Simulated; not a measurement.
## Hf: geometry relaxation

Hf (P6₃/mmc, 2 atoms in the cell), computed with DFT r2SCAN, scalar-relativistic, plane waves, PAW, no spin polarisation.

The structure derives from an entry of the Crystallography Open Database. It belongs to a series of runs on one base structure; here: volume × 0.97, shape and atoms relaxed. Figures and captions count atoms from 1; the log counts them from 0 in places.

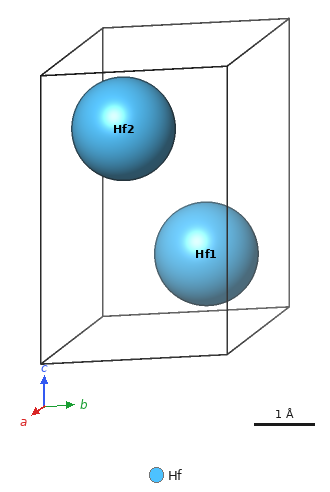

*The structure as given in the input (spheres-only view of the cell of the calculation, seen slightly off an axis; atoms are numbered from 1 in the order of the input). An atom can appear more than once, as a periodic image.*

The input
```yaml
crystal:
  lattice:
    - [3.1666206945, 0.0, 0.0]
    - [-1.5833103472, 2.7423739656, 0.0]
    - [0.0, 0.0, 4.9927964445]
  atoms:
    - { symbol: Hf, position: [0.3333333333, 0.6666666667, 0.25] }
    - { symbol: Hf, position: [0.6666666667, 0.3333333333, 0.75] }
basis:
  ecutwfc: 500
kpoints:
  mp_grid: { grid: [18, 18, 8] }
hamiltonian:
  xc: r2scan
scf:
  occupations: { method: gaussian, width: 0.1 }
output:
  forces: true
  stress: true
  eigenvalues: true
relax:
  adjacent_minimum: "off"
  f_tol: 0.01
  max_steps: 30
  cell: { stress_tol: 0.1, fix: [volume] }
```

Launched with:
```bash
dft run input.yaml --threads 1 --pin off --max-ram 2560MiB --backend cpu --events-out ev --progress --plain --runs-dir out
```

The program's output
```
Engine: dft, x86_64-unknown-linux-gnu
Pseudopotentials: kind: paw
Pseudopotential: Hf, paw, valence charge 26, recommended cutoff 500 eV (meta_gga), Hf.paw
Functional definition: r2SCAN
  parameter k0 = 0.174
  parameter k1 = 0.065
  parameter a1 = 4.9479
  exchange = r2scan_x(k0 = k0, k1 = k1, a1 = a1)
  correlation = r2scan_c
Crystal: 2 atoms, lattice volume = 43.358 Å³
Basis set: ecut = 500 eV, 1093 PW (Γ), exchange–correlation on 96×96×160 points (64 copies of the dense FFT grid, shifted against one another)
Bands: 32, of which v1, the nominal top of the filled ones, is band 26 counted from 1 (25 counted from 0)
Symmetry: 24 space group operations
Space group: P63/mmc (ITA 194), of the structure as read, at distance tolerance 3.5e-5 Å
k-points: 185 of 2592
Non-local potential: Hf, projectors of the file, l = 0: 3, l = 1: 2, l = 2: 2, l = 3: 3
PAW form: soft (Blöchl's): semilocal exchange-correlation on the pseudo side does not see the compensation charge
PAW frozen core: Hf, regenerated for the run's functional (the file was generated under x = pbe(κ = 0.804, μ = 0.2195149727645171), c = pbe(β = 0.06672455060314922))
PAW one-centre angular grid: Hf, 974 points (default); XC on 160 Gauss nodes
Initial density: superposition of atomic densities (neutral atoms: chi_scale 0, normalization atom), corrected by the library's trained network
Initial wavefunctions: pseudopotential atomic-orbital guess
Functional: x = r2scan, c = r2scan; τ floored in thin density (d = 2e-4 eV/Å³)
SCF iter   1: F=—  HF=-31466.089444 eV  |F-HF|=—  |Δ(HF+E_count)|=         —  Δρ=9.08e-3  dr2=1.88e-2  dr2_τ=3.39e-2  ethr=1.77e-3  ⟨swp⟩=3.6  Hψ=19039  notcnv=0
preconditioner: auto → Kerker (q_TF=auto, 2.812 Å⁻¹)  [metal: Δε(μ)=0.014 eV  Ē_g=18.458 eV  σ=0.100 eV  W_gap=0.08  n_scr=22 (ndim 8)  ℏωp=39.1 eV  f_vac=0.000  D(μ)=1.21/eV (n_scr^D=2)]
SCF iter   2: F=—  HF=-31466.111275 eV  |F-HF|=—  |Δ(HF+E_count)|=   2.18e-2  Δρ=4.30e-3  dr2=4.95e-3  dr2_τ=1.71e-3  ethr=3.62e-5  ⟨swp⟩=2.1  Hψ=13253  notcnv=0  defer=232
SCF iter   3: F=—  HF=-31466.111269 eV  |F-HF|=—  |Δ(HF+E_count)|=   5.98e-6  Δρ=3.53e-3  dr2=3.23e-3  dr2_τ=3.04e-4  ethr=9.51e-6  ⟨swp⟩=2.9  Hψ=12694  notcnv=0  defer=232
SCF iter   4: F=—  HF=-31466.112980 eV  |F-HF|=—  |Δ(HF+E_count)|=   1.71e-3  Δρ=4.96e-4  dr2=7.30e-5  dr2_τ=3.29e-6  ethr=6.21e-6  ⟨swp⟩=2.0  Hψ=10470  notcnv=0  defer=232
SCF iter   5: F=—  HF=-31466.112951 eV  |F-HF|=—  |Δ(HF+E_count)|=   2.92e-5  Δρ=1.95e-4  dr2=1.42e-5  dr2_τ=1.41e-6  ethr=1.40e-7  ⟨swp⟩=2.0  Hψ=10503  notcnv=0  defer=232
SCF iter   6: F=—  HF=-31466.112958 eV  |F-HF|=—  |Δ(HF+E_count)|=   6.43e-6  Δρ=2.31e-5  dr2=1.81e-7  dr2_τ=2.69e-8  ethr=2.72e-8  ⟨swp⟩=2.0  Hψ=10081  notcnv=0  defer=232
SCF iter   7: F=-31466.112957 eV  HF=-31466.112957 eV  |F-HF|=1.49e-8  |Δ(HF+E_count)|=   1.38e-7  Δρ=1.09e-5  dr2=5.15e-8  dr2_τ=1.44e-9  ethr=1.92e-10  ⟨swp⟩=8.2  Hψ=29081  notcnv=0
SCF 1 converged in 7 iterations: F = -31466.112957 eV  dr2 = 5.15e-8
  greatest PAW one-centre occupation: 0.998 electrons in one spin orbital (limit 2), on the Hf atom at site 1 (counted from 0), in its partial waves of l = 3
relax step   1: F+E_penalty+E_count = -31466.11295748 eV  Δ(F+E_penalty+E_count) = +0.000e0 eV  max|allowed force component| = 1.480e-16 eV/Å  Δτ_max = 0.0000 Å  P = +3.532 GPa  Ω = 43.358 Å³  fix = [volume]  reactions: volume +3.532 GPa  (7 SCF iters, dr2 threshold 1.00e-7 eV, accepted)
Initial density: handed on by an earlier stage of this run
Initial wavefunctions: pseudopotential atomic-orbital guess (no wavefunctions were taken with the density)
iter 1 solved again at ethr=7.61e-9 eV; its pass at ethr=3.10e-3 eV (dr2=3.96e-6 eV) is discarded
SCF iter   1: F=—  HF=-31466.112957 eV  |F-HF|=—  |Δ(HF+E_count)|=         —  Δρ=1.09e-5  dr2=5.14e-8  dr2_τ=1.45e-9  ethr=7.61e-9  ⟨swp⟩=3.6  Hψ=37255  notcnv=0
preconditioner: auto → Kerker (q_TF=auto, 2.812 Å⁻¹)  [metal: Δε(μ)=0.012 eV  Ē_g=18.227 eV  σ=0.100 eV  W_gap=0.07  n_scr=22 (ndim 8)  ℏωp=39.1 eV  f_vac=0.000  D(μ)=1.18/eV (n_scr^D=2)]
SCF iter   2: F=—  HF=-31466.112957 eV  |F-HF|=—  |Δ(HF+E_count)|=   7.66e-9  Δρ=7.77e-6  dr2=2.81e-8  dr2_τ=4.47e-10  ethr=9.89e-11  ⟨swp⟩=1.9  Hψ=8321  notcnv=0
SCF iter   3: F=—  HF=-31466.112957 eV  |F-HF|=—  |Δ(HF+E_count)|=   1.44e-8  Δρ=1.83e-6  dr2=1.69e-9  dr2_τ=2.73e-10  ethr=5.41e-11  ⟨swp⟩=2.0  Hψ=9253  notcnv=0
SCF iter   4: F=—  HF=-31466.112957 eV  |F-HF|=—  |Δ(HF+E_count)|=   1.97e-9  Δρ=1.25e-6  dr2=4.56e-10  dr2_τ=2.28e-11  ethr=3.26e-12  ⟨swp⟩=2.0  Hψ=10735  notcnv=0
SCF iter   5: F=-31466.112957 eV  HF=-31466.112957 eV  |F-HF|=3.64e-12  |Δ(HF+E_count)|=  1.24e-10  Δρ=1.75e-7  dr2=1.48e-11  dr2_τ=1.88e-12  ethr=1.00e-12  ⟨swp⟩=3.0  Hψ=23398  notcnv=0
SCF 2 converged in 5 iterations: F = -31466.112957 eV  dr2 = 1.48e-11
relax step   2: F+E_penalty+E_count = -31466.11295749 eV  Δ(F+E_penalty+E_count) = -7.538e-9 eV  max|allowed force component| = 2.498e-16 eV/Å  Δτ_max = 0.0000 Å  P = +3.532 GPa  Ω = 43.358 Å³  fix = [volume]  reactions: volume +3.532 GPa  stress off target by 9.91e-2 GPa on what of the cell is left free  SCF on the basis re-selected at this cell (its energy is not comparable with the rows above)  (5 SCF iters)
```

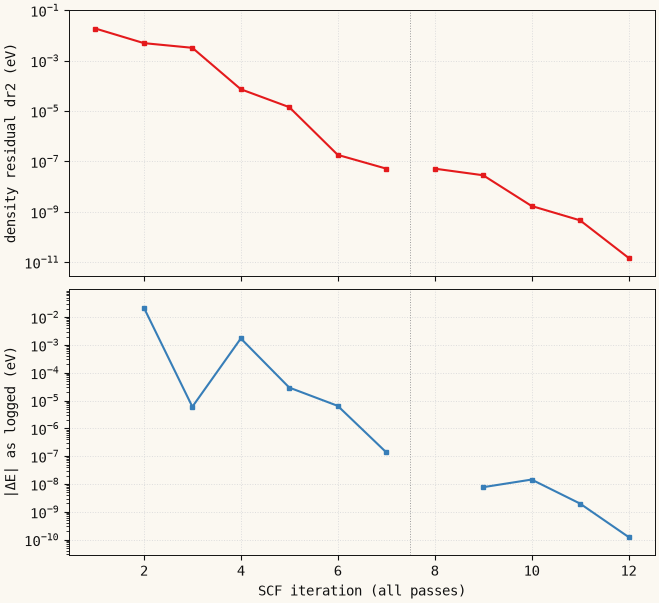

*Convergence of the self-consistent field: density residual dr2 and size of the energy change against the SCF iteration. The dotted lines part the SCF passes of the relaxation: geometry steps, rejected trials and re-solves on a re-selected basis.*

The passes take 7 and 5 iterations.

```
basis re-selected at this cell: Δ(F+E_penalty+E_count) = -7.538e-9 eV, ΔP = -0.000 GPa vs the last step (what re-selecting the basis moved, of the pressure what is left beyond the Pulay correction that the steps carried, after the strain that the cell walked since its last selection, with what the two solves' SCF thresholds leave and, on support functions, any second-order correction that the steps lacked; it is no measure of the basis error at this ecutwfc). This SCF's stress stands 9.91e-2 GPa from its target on what of the cell is left free (relax.cell.stress_tol is 1.00e-1 GPa) and its largest allowed force component is 2.50e-16 eV/Å (relax.f_tol is 1.00e-2 eV/Å): within both
SCF converged after 5 iterations
Free energy (F): -31466.112957 eV
Harris-Foulkes:  -31466.112957 eV  (|F-HF|=3.64e-12)
Internal energy: -31466.107074 eV  (E = F + TS)
E sigma→0 (E₀):  -31466.110015 eV
Entropy (-TS):   -0.005884 eV (-2.942 meV/atom)
Fermi energy:    20.541721 eV
--- Per-component energies (eV) ---
  E_band       = 79.966358
  E_kinetic    = 851.382561
  E_local      = -9979.871359  (includes V_loc(G=0)·N_el)
  E_nonlocal   = -2497.133237
  E_hartree    = 4712.503389
  E_xc         = -567.668608
  E_vxc        = -587.956987  (∫ρ·V_xc dr)
  E_paw        = -13905.126989  (= ΣΔE_a)
  E_vpaw       = 2839.522698  (= ΣTr[D̂ρ^β])
  E_aug_tail   = -0.000002  (compensation charges beyond the density's cutoff)
  E_vtau       = 29.015874  (kinetic-family band-sum trace: ∫τ·v_τ [+ j·A + Jᵃ·Aᵃ] dr)
  E_ewald      = -10080.835872
  E_core_change = 0.643044  (= ΣΔE_core)
  E_smearing   = -0.005884  (= −TS)
  E_closure    = 0.000000  (closes the sum)
  Σ components = -31466.112957   (vs F -31466.112957, Δ=0.00e0)
--- Forces (eV/Å), atoms counted from 1 ---
  atom   1  Hf     0.00000000     0.00000000     0.00000000
  atom   2  Hf     0.00000000    -0.00000000    -0.00000000
  max |Σ_I F_I| component: 1.11e-16 eV/Å
--- Stress (GPa, compression-positive) ---
        3.482009       0.000000       0.000000
        0.000000       3.482009      -0.000000
        0.000000      -0.000000       3.630652
  P = ⅓ Tr σ = 3.5316 GPa (35.316 kbar)
--- Band table (eV; the first three rows and the last of 185) ---
  k-point 0: bands = ["-43.0860", "-42.9961", "-11.6613", "-10.8046", "-10.8046", "-10.6586", "-10.6586", "-10.6534", "8.4851", "8.5236", "8.5296", "8.5296", "8.5313", "8.5313", "8.5319", "8.5448", "8.5448", "8.5501", "8.5738", "8.5738", "8.6193", "8.6234", "12.6813", "16.5822", "21.1266", "21.8415", "21.8415", "22.2010", "22.7618", "22.7618", "23.4866", "23.4866"]
  k-point 1: bands = ["-43.0826", "-42.9995", "-11.6256", "-10.7991", "-10.7991", "-10.6948", "-10.6642", "-10.6642", "8.4854", "8.5194", "8.5194", "8.5258", "8.5276", "8.5393", "8.5393", "8.5438", "8.5438", "8.5514", "8.5774", "8.5774", "8.6195", "8.6233", "12.8376", "16.5087", "20.9209", "21.7556", "21.7556", "22.0553", "22.6290", "22.6290", "23.7400", "23.7400"]
  k-point 2: bands = ["-43.0729", "-43.0094", "-11.5229", "-10.8112", "-10.7834", "-10.7834", "-10.6801", "-10.6801", "8.4872", "8.5123", "8.5123", "8.5183", "8.5286", "8.5286", "8.5315", "8.5522", "8.5577", "8.5577", "8.5823", "8.5823", "8.6199", "8.6228", "13.2889", "16.2214", "20.5596", "21.6312", "21.6312", "21.6646", "22.3194", "22.3194", "24.3461", "24.3461"]
  k-point 184: bands = ["-42.9911", "-42.9911", "-11.4290", "-11.4290", "-11.1785", "-11.1785", "-10.8084", "-10.8084", "8.5261", "8.5261", "8.5281", "8.5281", "8.5408", "8.5408", "8.5483", "8.5483", "8.5496", "8.5496", "8.5526", "8.5526", "8.5976", "8.5976", "18.7227", "18.7227", "18.9036", "18.9036", "20.2374", "20.2374", "23.3711", "23.3711", "26.0253", "26.0253"]
--- Relaxed structure (1 steps of the walk, 1 accepted, 1 SCFs on fresh bases) ---
  F+E_penalty+E_count = -31466.11295749 eV   max|allowed force component| = 2.498e-16 eV/Å   (the final SCF, on the basis selected at the relaxed cell)
  cell:  # Å, volume = 43.3577 Å³
    - [3.1666206945077815, -2.8867530098868186e-11, 0.0]
    - [-1.5833103472288907, 2.742373965607695, 0.0]
    - [0.0, 0.0, 4.9927964445]
  atoms:
    - { symbol: Hf, position: [0.3333333333333333, 0.6666666666666666, 0.25000000000000006] }
    - { symbol: Hf, position: [0.6666666666666665, 0.3333333333333333, 0.7500000000000001] }
```

Trajectory as extended XYZ (Å, eV, eV/Å), 2 frames, from step=1 to step=2
```
2
Lattice="3.1666 0.0000 0.0000 -1.5833 2.7424 0.0000 0.0000 0.0000 4.9928" Properties=species:S:1:pos:R:3:forces:R:3 step=1 energy=-31466.11296 pressure_GPa=3.53
Hf    0.0000    1.8282    1.2482    0.0000   0.0000   0.0000
Hf    1.5833    0.9141    3.7446    0.0000   0.0000   0.0000
2
Lattice="3.1666 0.0000 0.0000 -1.5833 2.7424 0.0000 0.0000 0.0000 4.9928" Properties=species:S:1:pos:R:3:forces:R:3 step=2 energy=-31466.11296 pressure_GPa=3.53
Hf    0.0000    1.8282    1.2482    0.0000   0.0000   0.0000
Hf    1.5833    0.9141    3.7446    0.0000   0.0000   0.0000
```

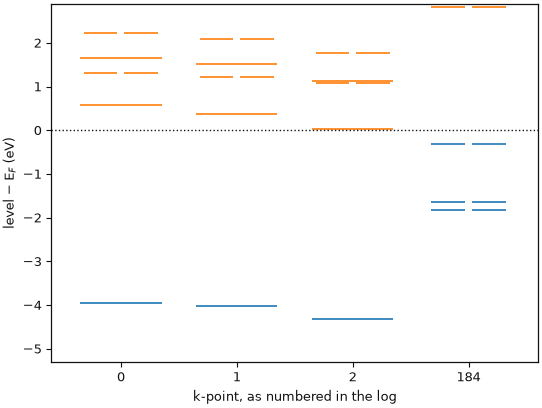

*Kohn–Sham levels near the Fermi level (dotted) at the few k-points that the log prints; levels within 0.02 eV of each other stand side by side.*

The system is metallic on the full mesh.

Summary

| quantity | value |
| --- | --- |
| outcome | converged |
| space group (tolerance 0.01 Å) | P6₃/mmc (194) |
| electrons treated | 52 |
| free energy | −31466.1130 eV |
| Fermi energy | 20.542 eV |
| gap on the k-point mesh | none (metallic) |
| pressure | 3.53 GPa |
| final volume | 43.36 Å³ |
| largest force (length of the vector) at the end | under 0.001 eV/Å |
| final cell | a = 3.167 Å, b = 3.167 Å, c = 4.993 Å, α = 90.00°, β = 90.00°, γ = 120.00° |
| hardware | 1 thread of AMD EPYC (Zen 5), 16 GiB of memory available, shared host |
| wall time | 20 s |
| peak memory | 0.68 GiB |

Notes

Spin–orbit coupling is left out, which matters for Hf.
